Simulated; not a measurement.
# Sr_Hf (−2) in a 96-atom cell of HfO2 (P2_1/c), part 2 of 2

Aim: the structure, spin and electronic states of Sr_Hf in HfO2 (P2_1/c) with charge −2. The model is a cell of 96 host atoms with 1 Hf taken out and 1 Sr put in.

Plane-wave PAW DFT, r2SCAN; relaxation and single points of a defect supercell at fixed charge in a uniform background.

So far: The structure; Geometry, r2SCAN.

## (3) Levels and charges at this geometry

Level of this step: plane-wave PAW DFT, r2SCAN; single point of a charged defect supercell on the structure relaxed with r2SCAN; PAW set soft_1.

Defect states can disperse in a cell of this size, so the energy is taken again at a 2×2×2 shifted mesh, on the relaxed structure. This run also reports how far each state near the gap is spread.

The sampling is now a 2×2×2 shifted mesh.

Input file qm2.point/input.yaml:

```yaml
crystal:
  checkpoint: "../qm2.relax.run"
  host: checkpoint
total_charge: -2
basis:
  ecutwfc: 500
  xc_grid: 2
hamiltonian:
  xc: r2scan
  pseudopotentials: { kind: paw, paw: { folder: soft_1 } }
kpoints:
  mp_grid: { grid: [2, 2, 2], shift: [0.5, 0.5, 0.5] }
scf:
  occupations: { method: fermi_dirac, width: 0.01 }
  max_iter: 60
output:
  forces: true
  eigenvalues: true
  charged_corrections:
    epsilon: [[5.04, 0.0, 0.14], [0.0, 5.07, 0.0], [0.14, 0.0, 4.75]]
    static_epsilon: [[20.65, 0.0, 1.35], [0.0, 18.84, 0.0], [1.35, 0.0, 15.26]]
    defect_position: [0.638089, 0.520914, 0.604131]
  eigenstates: { localisation: true }
  populations: true
checkpoint:
  read: "../qm2.relax.run"
  write: "../qm2.point.run"
  compress: false
  write_wavefunctions: false
  write_every: 100000
```

Command:

```
$ dft run input.yaml --threads 5 --pin off --max-ram 37683MiB --backend cuda --events-out ev --progress --plain --runs-dir out
```

Numbers of over 12 decimals in the logs are rounded to 6 here.

Output:

```text
[...]
crystal.checkpoint: the structure is that of <dir>, a `relax` run, at its step 6: its result, under r2scan at a charge of -2 e; 96 atoms read, 0 with a starting moment; crystal.structure_sha256 for this input is
[...]
GPU FFT provider: cuFFT
GPU libraries: cuBLAS 13.8.2, cuFFT 12.4.0, cuSOLVER 12.3.4
Crystal: 96 atoms, lattice volume = 1107.655 Å³
Basis set: ecut = 500 eV, 28081 PW (Γ), exchange–correlation on 150×160×160 points (8 copies of the dense FFT grid, shifted against one another)
Bands: 722, of which v1, the nominal top of the filled ones, is band 601 counted from 1 (600 counted from 0)
Symmetry: 1 space group operations
[...]
k-points: 4 of 8 (time reversal used)
[...]
Stability of the state it starts from, as read at its close in the unpolarized treatment: not read negative (Ritz values of 1 − χ₀K, real part plus size of imaginary part, from 1.0 to 1.5, by its mixing steps under no symmetry)
[...]
GPU buffer pool allocated for 480000 grid points (all kernels)
[...]
SCF iter   4: F=-527856.875340 eV  HF=-527856.875340 eV  |F-HF|=9.55e-9  |Δ(HF+E_count)|=   1.22e-8  Δρ=1.76e-6  dr2=2.36e-8  dr2_τ=2.09e-9  ethr=8.32e-12  ⟨swp⟩=5.8  Hψ=11419  notcnv=0
SCF 1 converged in 4 iterations: F = -527856.875340 eV  dr2 = 2.36e-8
[...]
SCF converged after 4 iterations
Free energy (F): -527856.875340 eV
[...]
Internal energy: -527856.875340 eV  (E = F + TS)
E sigma→0 (E₀):  -527856.875340 eV
Fermi energy:    14.825341 eV
[...]
--- Forces (eV/Å), atoms counted from 1 ---
  atom   1  Hf     0.00164793    -0.00376112    -0.00678290
  atom   2  Hf     0.00078918    -0.00298158    -0.00512870
  [... 19 atoms left out ...]
  atom  22  O      0.00347600     0.00074509     0.00080837
  [... 30 atoms left out ...]
  atom  53  O      0.00343946     0.00482169    -0.00101440
  [... 14 atoms left out ...]
  atom  68  O     -0.00093717     0.00399272     0.00351605
  [... 15 atoms left out ...]
  atom  84  O     -0.00080688     0.00279862     0.00058499
  [... 2 atoms left out ...]
  atom  87  Hf    -0.00586410     0.00472064     0.00067228
  atom  88  Sr    -0.00028623    -0.01202205     0.00049200
  [... 1 atom left out ...]
  atom  90  O      0.00344592     0.00298154    -0.00643232
  atom  91  O      0.00334052    -0.00350511     0.00469425
  [... 1 atom left out ...]
  atom  93  O      0.00274957     0.00043020    -0.00012557
  [... 3 atoms left out ...]
  max |Σ_I F_I| component: 1.51e-3 eV/Å
[...]
F Makov-Payne    = n/a  (the rows are of the electrons' constant alone; dft place-levels tells what screens the charge)
[...]
--- Band table (eV) ---
[...]
[... further k-points left out ...]
--- Löwdin populations: 96 sites ---
  site symbol       q [e]
     0     Hf     24.5324
     1     Hf     24.5532
  [... 19 atoms left out ...]
    21      O      6.7825
  [... 30 atoms left out ...]
    52      O      6.7787
  [... 14 atoms left out ...]
    67      O      6.7979
  [... 15 atoms left out ...]
    83      O      6.7539
  [... 2 atoms left out ...]
    86     Hf     24.5202
    87     Sr      8.2281
  [... 1 atom left out ...]
    89      O      6.7929
    90      O      6.7929
  [... 1 atom left out ...]
    92      O      6.7799
  [... 3 atoms left out ...]
  spilling = 0.002902 (of n_electrons = 1202.000000)
```

Elapsed: 16 s, on 1 × NVIDIA H100 80GB HBM3 with 5 threads of AMD EPYC 7R13 (Zen 3), shared host; peak memory 4 GiB.

In the SCF lines HF is the Harris–Foulkes energy and dr2 the Hartree energy of the density residual, in eV; the loop may stop once dr2 is under the threshold and the program's other checks hold. Hψ counts applications of the Hamiltonian.

Under r2SCAN at a 2×2×2 shifted mesh the largest force component on this structure is 0.01 eV/Å.

From eigenstates.tsv, first k-point; energies on the run's zero. The participation number counts the atoms that a state is spread over, of 96; bands count from 0.

| spin | band | energy (eV) | occupation | participation | largest share on | share |
| --- | --- | --- | --- | --- | --- | --- |
| both | 595 | 12.118 | 2.00 | 43.2 | O93 | 0.06 |
| both | 596 | 12.216 | 2.00 | 19.2 | O84 | 0.15 |
| both | 597 | 12.256 | 2.00 | 19.7 | O84 | 0.14 |
| both | 598 | 12.345 | 2.00 | 22.8 | O22 | 0.13 |
| both | 599 | 12.364 | 2.00 | 31.0 | O22 | 0.11 |
| both | 600 | 12.448 | 2.00 | 21.1 | O22 | 0.13 |
| both | 601 | 17.261 | 0.00 | 51.7 | Hf28 | 0.04 |
| both | 602 | 17.356 | 0.00 | 55.5 | Hf74 | 0.04 |
| both | 603 | 17.488 | 0.00 | 58.6 | Hf75 | 0.04 |
| both | 604 | 17.576 | 0.00 | 45.2 | Hf3 | 0.05 |
| both | 605 | 17.632 | 0.00 | 50.2 | Hf37 | 0.06 |

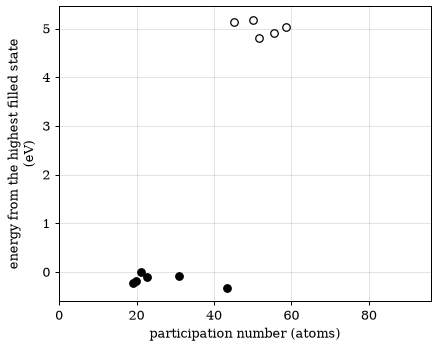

States next to the filling edge at the first k-point: energy against spread. Filled marks are occupied, open marks empty.

Under r2SCAN at the first k-point of a 2×2×2 shifted mesh, the highest filled state is spread over 21 of 96 atoms, and the lowest empty one, 4.81 eV above it, is spread over 52 of 96 atoms.

Valence electrons by atom (Löwdin), nearest atoms first, with the excess over far atoms of the same element, which can also hold differences between inequivalent host sites (the log counts sites from 0):

| atom | distance from the centre (Å) | electrons | excess |
| --- | --- | --- | --- |
| Sr88 | 0.09 | 8.228 | - |
| O93 | 2.25 | 6.780 | 0.067 |
| O22 | 2.31 | 6.783 | 0.070 |
| O91 | 2.37 | 6.793 | 0.080 |
| O84 | 2.37 | 6.754 | 0.041 |
| O68 | 2.40 | 6.798 | 0.085 |
| O90 | 2.43 | 6.793 | 0.080 |
| O53 | 2.44 | 6.779 | 0.066 |

From the caveats of place-levels on the r2SCAN run of this state at a 2×2×2 shifted mesh, each cut to its opening words:

- charge −2: it parts from the run at its places by a charge that spreads by about 4 Å along one vector (1.7 Å or more is wide), by its potential at epsilon [[5.04, 0, [...]
- charge −2: its displacements don't fall off away from the defect: farther atoms stand 0.024 Å off the host's places

## (4) Summary of results

```
charge                                                                 : −2
total moment                                                           : none, the run has no spin polarisation
energy gained in the first finished relaxation of this state as set up : 6.36 eV, from the randomly displaced start
largest displacement from the ideal sites                              : 0.29 Å
neighbours of Sr88                                                     : O 2.27, O 2.29, O 2.32, O 2.42, O 2.42, O 2.44, O 2.45 Å
move of Sr88 off its site                                              : 0.09 Å
highest filled state at the first k-point                              : spread over 21 of 96 atoms
lowest empty state at the first k-point                                : 4.81 eV above it, spread over 52 of 96 atoms
```

At charge −2 the cell relaxes by 6.36 eV from its start (a figure that depends in part on that start) in its first finished relaxation; after the last one (r2SCAN) atoms stand up to 0.29 Å from the ideal sites; at the first k-point the highest filled state is spread over 21 of 96 atoms and the lowest empty one lies 4.81 eV above it. place-levels (r2SCAN) holds charge −2 at 0 μB, and puts (−1/−2) at 0.47 eV above the valence top, with a gap of 4.60 eV. The energy fell by 6.360 eV from the randomly displaced start; against the sites as typed, O22 ends farthest off, by 0.29 Å, once the mean shift is taken out. Against a neutral run at the same places, place-levels reads the difference in charge as wide (4.02 Å where it is widest against the cell, wide from 1.75 Å); the carrier so read can be that of either run. Limits: r2SCAN makes the gap too small and tends to spread out bound carriers; spin–orbit coupling, which can matter with heavy atoms, is left out.

[Logs are printed without paths, hosts, clocks, repeated set-up lines and the standing remarks that a program may print on its own settings, such as how far it seeks lower states.]

[Hosts, paths, dates, database ids (printed as entryN), source tags and the programs' standing remarks are cut or masked in the printed files.]

[A defect's name tells the site on which it was built; relaxed atoms can leave that site.]

[For some hosts the program warned that the k-mesh of the response run may be too coarse for force constants and the static dielectric constant; such warnings are not shown here.]
